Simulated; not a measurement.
# The crystal structure of CuSe₂

CuSe₂ (space group Pnnm, No. 58), with a = 5.040 Å, b = 6.174 Å and c = 3.770 Å. The picture shows the structure after relaxing cell and atoms with r²SCAN.

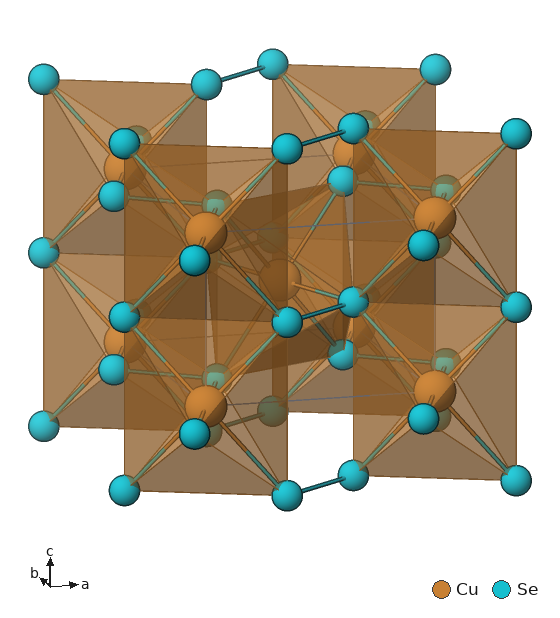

The Cu atoms sit inside the shaded polyhedra. The frame is the conventional cell. Atoms beyond the cell are drawn where they complete the neighbours of those inside.

Around each Cu lie six Se, at the corners of an octahedron, 2.56 Å away. The CuSe₆ octahedra share edges and corners with one another. Each Se is bound to three Cu and one Se. The bonds link all atoms into one three-dimensional net.

The conventional cell holds 2 formula units in 117.3 Å³, which makes a density of 6.27 g/cm³. The run says nothing on whether this crystal structure is the stable one.

Run time: 90 s on 4 threads of Arm Neoverse V1, shared host (cell relaxation, r2SCAN, CuSe2, 6 atoms, k-mesh 8×6×10, cutoff 500 eV).
